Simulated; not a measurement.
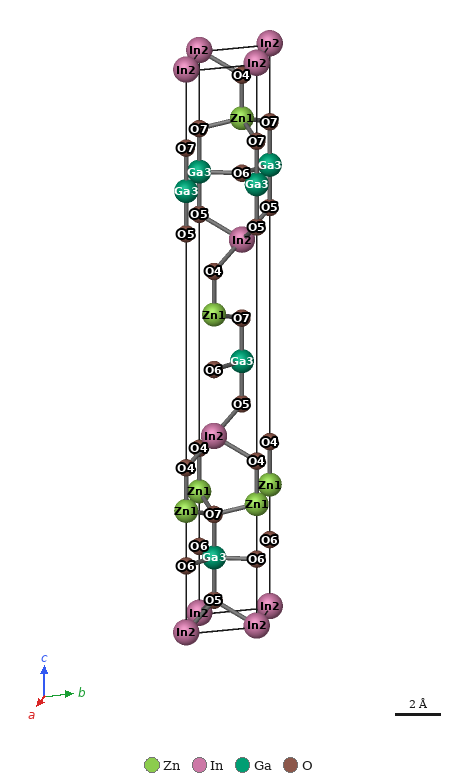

*The input geometry (ball-and-stick view of the cell 3 times as large as that of the calculation, set on its symmetry axes, seen slightly off an axis; atoms are numbered from 1 in the order of the input). An atom can appear more than once, as a periodic image.*

**Single-point calculation, with input and output: ZnInGaO4**

System: ZnInGaO4 (R3m, 7 atoms in the cell).
Method: DFT, PBE, plane waves, PAW, no spin polarisation.

The structure derives from a Materials Project entry. Figures and captions count atoms from 1; the log counts them from 0 in places.

## Output
```
basis.fft_grid_basis auto: the FFT boxes are laid along the combinations [[1, 0, -1], [0, 1, -1], [0, 0, 1]] of the cell's own vectors, 3.356, 3.356 and 8.917 Å long. The dense box has 24×24×60 points. Along the cell's own vectors, as sized, it would have 60×60×60, 6.25 times as many. Of the 6 symmetry operations that the crystal satisfies within crystal.symmetry.tolerance (time reversal apart; of a slab, those that keep its plane) the dense box along the cell's own vectors carries 6, and the one as laid loses 4 of those. basis.fft_grid_basis: typed keeps the cell's own vectors: state it where this run's energies or levels are differenced outside the engine with another run's, or held beside a run that keeps those vectors.
Engine: dft, x86_64-unknown-linux-gnu
Pseudopotentials: kind: paw
Pseudopotential: Zn, paw, valence charge 12, recommended cutoff 420 eV (normal), Zn.paw
Pseudopotential: In, paw, valence charge 13, recommended cutoff 420 eV (normal), In.paw
Pseudopotential: Ga, paw, valence charge 13, recommended cutoff 420 eV (normal), Ga.paw
Pseudopotential: O, paw, valence charge 6, recommended cutoff 420 eV (normal), O.paw
Functional definition: PBE
  parameter kappa = 0.804
  parameter beta = 0.06672455060314922
  exchange = pbe_x(kappa = kappa, mu = beta*pi^2/3)
  correlation = pbe_c(beta = beta)
Crystal: 7 atoms, lattice volume = 84.904 Å³
Basis set: ecut = 420 eV, 1667 PW (Γ), FFT grids on a1−a3, a2−a3, a3, exchange–correlation on 48×48×120 points (8 copies of the dense FFT grid, shifted against one another)
Bands: 38, of which v1, the nominal top of the filled ones, is band 31 counted from 1 (30 counted from 0)
Symmetry: 6 space group operations
Space group: R3m (ITA 160), of the structure as read, at distance tolerance 4.4e-5 Å
k-points: 580 of 5832 (time reversal used)
Non-local potential: Zn, projectors of the file, l = 0: 2, l = 1: 2, l = 2: 3, l = 3: 1
Non-local potential: In, projectors of the file, l = 0: 2, l = 1: 2, l = 2: 2, l = 3: 2
Non-local potential: Ga, projectors of the file, l = 0: 2, l = 1: 2, l = 2: 3, l = 3: 1
Non-local potential: O, projectors of the file, l = 0: 2, l = 1: 2, l = 2: 1
PAW form: soft (Blöchl's): semilocal exchange-correlation on the pseudo side does not see the compensation charge
PAW one-centre angular grid: Zn, 590 points (default); XC on 64 Gauss nodes
PAW one-centre angular grid: In, 590 points (default); XC on 64 Gauss nodes
PAW one-centre angular grid: Ga, 590 points (default); XC on 64 Gauss nodes
PAW one-centre angular grid: O, 110 points (default); XC on 64 Gauss nodes
Initial density: superposition of atomic densities (neutral atoms: chi_scale 0, normalization atom), corrected by the library's trained network
Initial wavefunctions: pseudopotential atomic-orbital guess
Functional: x = pbe(κ = 0.804, μ = 0.2195149727645171), c = pbe(β = 0.06672455060314922)
SCF iter   1: F=—  HF=-14971.082897 eV  |F-HF|=—  |Δ(HF+E_count)|=         —  Δρ=1.98e-3  dr2=7.81e-3  ethr=1.77e-3  ⟨swp⟩=6.0  Hψ=84173  notcnv=0  defer=4
preconditioner: auto → Resta (q_TF=auto, 2.589 Å⁻¹)  ε∞=5.2  [insulator: Δε(μ)=1.168 eV  Ē_g=15.417 eV  σ=0.050 eV  W_gap=1.00  n_scr=30 (ndim 8)  ℏωp=31.7 eV  f_vac=0.047  D(μ)=0.00/eV (n_scr^D=0)  ε∞_Penn≈5.2]
SCF iter   2: F=—  HF=-14971.082798 eV  |F-HF|=—  |Δ(HF+E_count)|=   9.90e-5  Δρ=9.89e-4  dr2=2.16e-3  ethr=1.26e-5  ⟨swp⟩=2.3  Hψ=39443  notcnv=0  defer=72
SCF iter   3: F=—  HF=-14971.082548 eV  |F-HF|=—  |Δ(HF+E_count)|=   2.50e-4  Δρ=5.57e-4  dr2=5.52e-4  ethr=3.49e-6  ⟨swp⟩=2.0  Hψ=30847  notcnv=0  defer=10
automatic band count: iteration 3 solves 37 bands in place of 38: the levels show a gap, and the empty bands left out lie too high to hold charge; the band table lists the bands solved (type scf.n_extra_bands for more)
SCF iter   4: F=—  HF=-14971.082428 eV  |F-HF|=—  |Δ(HF+E_count)|=   1.20e-4  Δρ=1.68e-4  dr2=2.49e-5  ethr=8.90e-7  ⟨swp⟩=2.0  Hψ=29613  notcnv=0  defer=10
SCF iter   5: F=—  HF=-14971.082408 eV  |F-HF|=—  |Δ(HF+E_count)|=   1.97e-5  Δρ=9.07e-5  dr2=6.33e-6  ethr=4.01e-8  ⟨swp⟩=2.0  Hψ=30485  notcnv=0  defer=10
SCF iter   6: F=—  HF=-14971.082407 eV  |F-HF|=—  |Δ(HF+E_count)|=   1.25e-6  Δρ=4.00e-5  dr2=1.22e-6  ethr=1.02e-8  ⟨swp⟩=2.0  Hψ=30851  notcnv=0  defer=14
SCF iter   7: F=—  HF=-14971.082407 eV  |F-HF|=—  |Δ(HF+E_count)|=   6.60e-8  Δρ=1.46e-5  dr2=1.93e-7  ethr=1.97e-9  ⟨swp⟩=2.0  Hψ=30516  notcnv=0  defer=16
SCF iter   8: F=-14971.082407 eV  HF=-14971.082407 eV  |F-HF|=2.98e-8  |Δ(HF+E_count)|=   1.53e-7  Δρ=1.01e-5  dr2=8.11e-8  ethr=1.61e-10  ⟨swp⟩=6.8  Hψ=85623  notcnv=0
SCF 1 converged in 8 iterations: F = -14971.082407 eV  dr2 = 8.11e-8
  greatest PAW one-centre occupation: 0.998 electrons in one spin orbital (limit 2), on the Ga atom at site 2 (counted from 0), in its partial waves of l = 2
SCF converged after 8 iterations
Free energy (F): -14971.082407 eV
Harris-Foulkes:  -14971.082407 eV  (|F-HF|=2.98e-8)
Internal energy: -14971.082407 eV  (E = F + TS)
E sigma→0 (E₀):  -14971.082407 eV
Fermi energy:    8.414837 eV
--- Per-component energies (eV) ---
  E_band       = -7.443577
  E_kinetic    = 1190.920719
  E_local      = -5924.960105  (includes V_loc(G=0)·N_el)
  E_nonlocal   = 1616.430537
  E_hartree    = 2488.905983
  E_xc         = -711.427530
  E_vxc        = -579.968405  (∫ρ·V_xc dr)
  E_paw        = -8624.343907  (= ΣΔE_a)
  E_vpaw       = -1287.687294  (= ΣTr[D̂ρ^β])
  E_aug_tail   = 0.009186  (compensation charges beyond the density's cutoff)
  E_ewald      = -5006.617289
  E_smearing   = -0.000000  (= −TS)
  E_closure    = -0.000000  (closes the sum)
  Σ components = -14971.082407   (vs F -14971.082407, Δ=0.00e0)
--- Forces (eV/Å), atoms counted from 1 ---
  atom   1  Zn     0.00000000    -0.00000000    -0.00140756
  atom   2  In     0.00000000     0.00000000     0.00303807
  atom   3  Ga     0.00000000     0.00000000     0.00253812
  atom   4  O      0.00000000    -0.00000000    -0.00062415
  atom   5  O      0.00000000    -0.00000000    -0.00125624
  atom   6  O      0.00000000     0.00000000     0.00022848
  atom   7  O      0.00000000    -0.00000000    -0.00247327
  max |Σ_I F_I| component: 4.35e-5 eV/Å
--- Stress (GPa, compression-positive) ---
       -0.013640       0.000000       0.000000
        0.000000      -0.013640      -0.000000
        0.000000      -0.000000      -0.014973
  P = ⅓ Tr σ = -0.0141 GPa (-0.141 kbar)
--- Band table (eV; the first three rows and the last of 580) ---
  k-point 0: bands = ["-10.5997", "-9.7104", "-9.1432", "-8.7273", "-5.5464", "-5.5464", "-5.1619", "-5.1619", "-4.8609", "-4.8179", "-4.8179", "-4.5649", "-4.4942", "-4.4942", "2.8759", "2.9311", "2.9311", "2.9979", "3.9024", "3.9024", "4.3726", "5.4607", "5.4607", "5.6537", "6.5665", "6.5665", "7.1228", "7.1228", "7.3719", "7.8553", "7.8553", "8.9673", "12.1061", "12.7326", "13.6658", "17.9802", "17.9802"]
  k-point 1: bands = ["-10.5810", "-9.6941", "-9.1359", "-8.7416", "-5.5412", "-5.5401", "-5.1648", "-5.1622", "-4.8832", "-4.8085", "-4.7755", "-4.5604", "-4.4953", "-4.4871", "2.8539", "2.9244", "2.9423", "3.0219", "3.8703", "3.9010", "4.3011", "5.4050", "5.4194", "5.6807", "6.4722", "6.5289", "7.0553", "7.1281", "7.3495", "7.7469", "7.8309", "9.2304", "12.1560", "12.8032", "13.7829", "17.7931", "18.0623"]
  k-point 2: bands = ["-10.5269", "-9.6473", "-9.1153", "-8.7809", "-5.5250", "-5.5218", "-5.1730", "-5.1632", "-4.8985", "-4.7820", "-4.7124", "-4.5558", "-4.4977", "-4.4493", "2.7801", "2.9093", "2.9746", "3.0855", "3.7598", "3.8974", "4.1468", "5.2874", "5.3039", "5.6250", "6.3169", "6.4233", "6.8789", "7.1393", "7.2547", "7.6056", "7.7615", "9.8035", "12.2967", "12.9960", "14.1060", "17.3700", "18.1168"]
  k-point 579: bands = ["-10.5803", "-9.7771", "-9.1056", "-8.7088", "-5.5464", "-5.5464", "-5.1619", "-5.1619", "-4.9063", "-4.8179", "-4.8179", "-4.5293", "-4.4942", "-4.4942", "2.6118", "2.9312", "2.9312", "3.3631", "3.9044", "3.9044", "4.2633", "5.4439", "5.4439", "6.1570", "6.4112", "6.6080", "6.6080", "7.0975", "7.0975", "7.8531", "7.8531", "10.3597", "10.7027", "13.0087", "13.9383", "17.9899", "17.9899"]
```

This output came from the following input.

## Input file
```yaml
crystal:
  lattice:
    - [1.6780870783, 0.9688440264, 8.703773841]
    - [-1.6780870783, 0.9688440264, 8.703773841]
    - [0.0, -1.9376880527, 8.703773841]
  atoms:
    - { symbol: Zn, position: [0.2188058432, 0.2188058432, 0.2188058432] }
    - { symbol: In, position: [0.003076689, 0.003076689, 0.003076689] }
    - { symbol: Ga, position: [0.7870516785, 0.7870516785, 0.7870516785] }
    - { symbol: O, position: [0.2952710206, 0.2952710206, 0.2952710206] }
    - { symbol: O, position: [0.7112323881, 0.7112323881, 0.7112323881] }
    - { symbol: O, position: [0.1210362605, 0.1210362605, 0.1210362605] }
    - { symbol: O, position: [0.8635271202, 0.8635271202, 0.8635271202] }
basis:
  ecutwfc: 420
kpoints:
  mp_grid: { grid: [18, 18, 18] }
hamiltonian:
  xc: pbe
scf:
  occupations: { method: gaussian, width: 0.05 }
output:
  forces: true
  eigenvalues: true
  stress: true
```

Launch command:
```bash
dft run input.yaml --threads 2 --pin off --max-ram 5120MiB --backend cpu --events-out ev --progress --plain --runs-dir out
```

## Summary

```tsv
quantity	value
outcome	converged
space group (tolerance 0.01 Å)	R3m (160)
electrons treated	62
free energy	−14971.0824 eV
Fermi energy	8.415 eV
gap on the k-point mesh	1.11 eV
pressure	−0.01 GPa
largest force (length of the vector)	0.003 eV/Å
hardware	2 threads of Intel Xeon @ 2.50GHz (Skylake/Cascade Lake), 32 GiB of memory available, shared host
wall time	75 s (CPU time 2.5 min)
peak memory	1.5 GiB
```

## Remarks

Settings chosen away from the usual ones: kpoints.mp_grid.grid set to [18, 18, 18] (from [12, 12, 12]).
